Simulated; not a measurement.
# A series of single points on TiO

System: TiO (P-62m, 6 atoms in the cell).
Method: DFT PBE+U, scalar-relativistic, plane waves, PAW, PAW set soft_1, Ueff = 4 eV on Ti d, no spin polarisation.

The 8 runs differ only in the geometry, by a shift of atoms along one path in a fixed cell. The shift s is measured from run 5: O6 moves along the Cartesian direction (−0.50, 0.87, 0.00), and O4 and O5 with it in fixed proportion. The structure derives from a Materials Project entry.

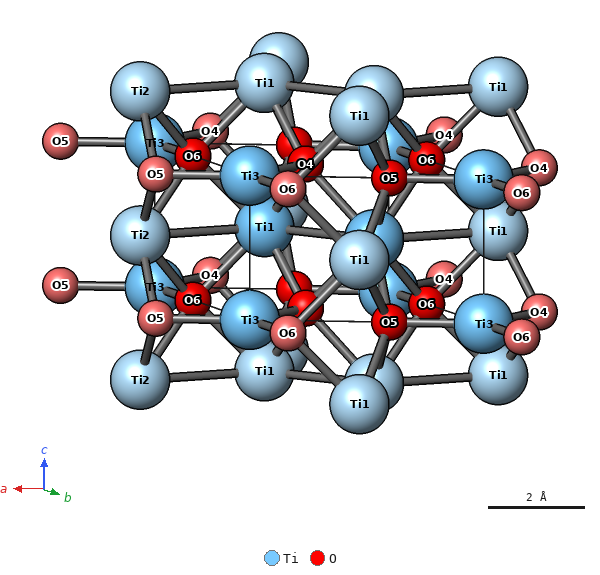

Figure 1. The structure of run 5 (ball-and-stick view of the cell of the calculation, seen at an oblique angle; neighbours outside the cell are drawn fainter; atoms are numbered from 1 in the order of the input).

### Input of run 5
```yaml
crystal:
  lattice:
    - [4.936142053, 0.0, 0.0]
    - [-2.4680710265, 4.2748244146, 0.0]
    - [0.0, 0.0, 3.0633697581]
  atoms:
    - { symbol: Ti, position: [0.6666666667, 0.3333333333, 0.5] }
    - { symbol: Ti, position: [0.3333333333, 0.6666666667, 0.5] }
    - { symbol: Ti, position: [0.0, 0.0, 0.0] }
    - { symbol: O, position: [0.5977284651, 0.5977284651, 0.0] }
    - { symbol: O, position: [0.4022715349, 0.0, 0.0] }
    - { symbol: O, position: [0.0, 0.4022715349, 0.0] }
basis:
  ecutwfc: 520.0
kpoints:
  mp_grid: { grid: [9, 9, 14] }
hamiltonian:
  xc: pbe
  pseudopotentials: { kind: paw, paw: { folder: soft_1 } }
  hubbard: { sites: [{ species: Ti, l: d, u_eff: 4.0 }] }
scf:
  occupations: { method: gaussian, width: 0.15 }
output:
  forces: true
  stress: true
  eigenvalues: true
```

Command:
```bash
dft run input.yaml --threads 4 --pin off --max-ram 8192MiB --backend cpu --events-out ev --progress --plain --runs-dir out
```

Run 3 differs from it as follows:
```diff
-    - { symbol: O, position: [0.5977284651, 0.5977284651, 0.0] }
-    - { symbol: O, position: [0.4022715349, 0.0, 0.0] }
-    - { symbol: O, position: [0.0, 0.4022715349, 0.0] }
+    - { symbol: O, position: [0.6211266492, 0.6211266492, 0.0] }
+    - { symbol: O, position: [0.3788733508, 0.0, 0.0] }
+    - { symbol: O, position: [0.0, 0.3788733508, 0.0] }
```

### Results, with one run withheld

| run | shift s of O6 (Å) | free energy per atom, from the lowest run given (meV) | pressure (GPa) | force along the path (eV/Å) |
| --- | --- | --- | --- | --- |
| 1 | −0.2309 | 185.05 | 15.25 | 13.702 |
| 2 | −0.1732 | 80.64 | 8.97 | 8.244 |
| 3 | −0.1155 | ? | ? | ? |
| 4 | −0.0577 | 0.00 | 1.13 | 0.801 |
| 5 | 0.0000 | 4.40 | −0.97 | −1.587 |
| 6 | 0.0578 | 28.27 | −2.17 | −3.255 |
| 7 | 0.1156 | 65.04 | −2.67 | −4.279 |
| 8 | 0.1733 | 108.78 | −2.65 | −4.721 |

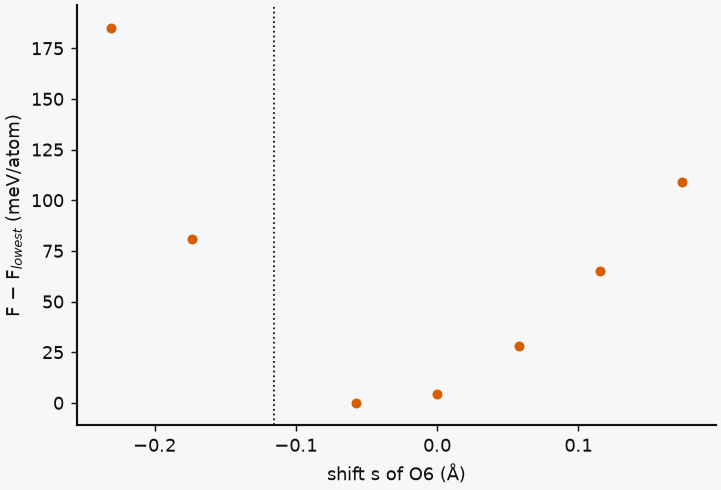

Figure 2. Free energy per atom of the runs given; the dotted line marks run 3.

Fit the runs given and predict run 3.

A cubic polynomial in the coordinate, fitted to the 7 runs given, misses them by at most 1.30 meV per atom. With x = s + 0.0164, it reads F = 0.084857 + 170.46 x + 3371.3 x² − 6665 x³ (meV per atom). At run 3 it gives 22.79 meV per atom, and the run itself gives 22.53. The slope of the fit gives a force −dF/ds of 4.165 eV/Å along the path (summed over the atoms that move), and the printed forces give 4.027 eV/Å. The fit has its minimum at s = −0.0400 Å.

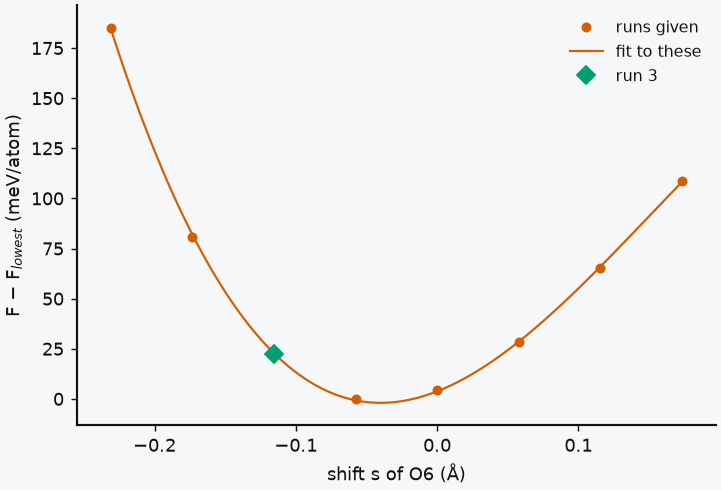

Figure 3. The fit and the withheld run.

### Output, shortened to warnings, some set-up lines, iterations and results (run 3)
```
Basis set: ecut = 520 eV, 1757 PW (Γ), exchange–correlation on 80×80×48 points (8 copies of the dense FFT grid, shifted against one another)
Symmetry: 12 space group operations
k-points: 96 of 1134 (time reversal used)
Initial density: superposition of atomic densities (chi_scale 0.1, normalization cell, long waves of neutral atoms under a Hubbard term (reshape's long-wave potential 0.01 eV rms, cloud 2.26 Å wide))
[...]
SCF iter   1: F=—  HF=-9196.776523 eV  |F-HF|=—  |Δ(HF+E_count)|=         —  Δρ=5.96e-2  dr2=2.54e0  ethr=3.10e-3  ⟨swp⟩=4.7  Hψ=10445  notcnv=0
SCF iter   2: F=—  HF=-9197.187101 eV  |F-HF|=—  |Δ(HF+E_count)|=   4.11e-1  Δρ=3.49e-2  dr2=6.18e-1  ethr=3.10e-3  ⟨swp⟩=2.5  Hψ=5320  notcnv=0  defer=48
SCF iter   3: F=—  HF=-9197.399226 eV  |F-HF|=—  |Δ(HF+E_count)|=   2.12e-1  Δρ=1.80e-2  dr2=2.15e-1  ethr=1.15e-3  ⟨swp⟩=2.9  Hψ=5563  notcnv=0  defer=53
SCF iter   4: F=—  HF=-9197.498404 eV  |F-HF|=—  |Δ(HF+E_count)|=   9.92e-2  Δρ=1.12e-2  dr2=8.21e-2  ethr=3.97e-4  ⟨swp⟩=2.6  Hψ=5577  notcnv=0  defer=62
SCF iter   5: F=—  HF=-9197.498331 eV  |F-HF|=—  |Δ(HF+E_count)|=   7.31e-5  Δρ=4.78e-3  dr2=8.46e-3  ethr=1.52e-4  ⟨swp⟩=2.5  Hψ=5484  notcnv=0  defer=92
SCF iter   6: F=—  HF=-9197.503920 eV  |F-HF|=—  |Δ(HF+E_count)|=   5.59e-3  Δρ=1.29e-3  dr2=1.04e-3  ethr=1.57e-5  ⟨swp⟩=2.0  Hψ=5598  notcnv=0  defer=93
SCF iter   7: F=—  HF=-9197.503914 eV  |F-HF|=—  |Δ(HF+E_count)|=   5.97e-6  Δρ=4.46e-4  dr2=2.36e-4  ethr=1.92e-6  ⟨swp⟩=2.6  Hψ=5455  notcnv=0  defer=93
SCF iter   8: F=—  HF=-9197.503891 eV  |F-HF|=—  |Δ(HF+E_count)|=   2.23e-5  Δρ=1.30e-4  dr2=1.34e-5  ethr=4.37e-7  ⟨swp⟩=1.9  Hψ=3400  notcnv=0  defer=93
SCF iter   9: F=—  HF=-9197.503908 eV  |F-HF|=—  |Δ(HF+E_count)|=   1.71e-5  Δρ=3.65e-5  dr2=8.62e-7  ethr=2.48e-8  ⟨swp⟩=2.1  Hψ=4354  notcnv=0  defer=93
SCF iter  10: F=-9197.503908 eV  HF=-9197.503909 eV  |F-HF|=5.39e-8  |Δ(HF+E_count)|=   1.05e-7  Δρ=1.29e-5  dr2=9.85e-8  ethr=1.85e-10  ⟨swp⟩=8.4  Hψ=15047  notcnv=0
SCF 1 converged in 10 iterations: F = -9197.503908 eV  dr2 = 9.85e-8
SCF converged after 10 iterations
Free energy (F): -9197.503908 eV
Harris-Foulkes:  -9197.503909 eV  (|F-HF|=5.39e-8)
Internal energy: -9197.500272 eV  (E = F + TS)
E sigma→0 (E₀):  -9197.502090 eV
Entropy (-TS):   -0.003637 eV (-0.606 meV/atom)
Fermi energy:    15.336094 eV
--- Per-component energies (eV) ---
  E_band       = -403.002117
  E_kinetic    = 1351.362516
  E_local      = -3269.926708  (includes V_loc(G=0)·N_el)
  E_nonlocal   = 337.721845
  E_hartree    = 1266.679245
  E_xc         = -565.822232
  E_vxc        = -714.177295  (∫ρ·V_xc dr)
  E_hubbard    = 11.050921  (on-site DFT+U / exact-exchange correction)
  E_vhub       = 6.028217  (the Hubbard potential's part of the band-sum identity)
  E_paw        = -3612.904610  (= ΣΔE_a)
  E_vpaw       = -647.380556  (= ΣTr[D̂ρ^β])
  E_aug_tail   = 0.000580  (compensation charges beyond the density's cutoff)
  E_ewald      = -4715.661829
  E_smearing   = -0.003637  (= −TS)
  E_closure    = -0.000000  (closes the sum)
  Σ components = -9197.503908   (vs F -9197.503908, Δ=0.00e0)
--- Forces (eV/Å), atoms counted from 1 ---
  atom   1  Ti    -0.00000000    -0.00000000     0.00000000
  atom   2  Ti    -0.00000000    -0.00000000     0.00000000
  atom   3  Ti    -0.00000000     0.00000000     0.00000000
  atom   4  O     -0.67113713    -1.16244360     0.00000000
  atom   5  O      1.34227425     0.00000000     0.00000000
  atom   6  O     -0.67113713     1.16244360     0.00000000
  max |Σ_I F_I| component: 5.55e-16 eV/Å
--- Stress (GPa, compression-positive) ---
       11.292974       0.000000       0.000000
        0.000000      11.292974       0.000000
        0.000000       0.000000      -9.488555
  P = ⅓ Tr σ = 4.3658 GPa (43.658 kbar)
Occupation matrices written to [file]
```

Timing: 8 timed runs behind this (PBE+U single point; inputs of 6 atoms) took 11 to 13 s of wall time each (median 11 s), on 4 threads of Arm Neoverse V1. The hosts were shared, and the program was a development build.
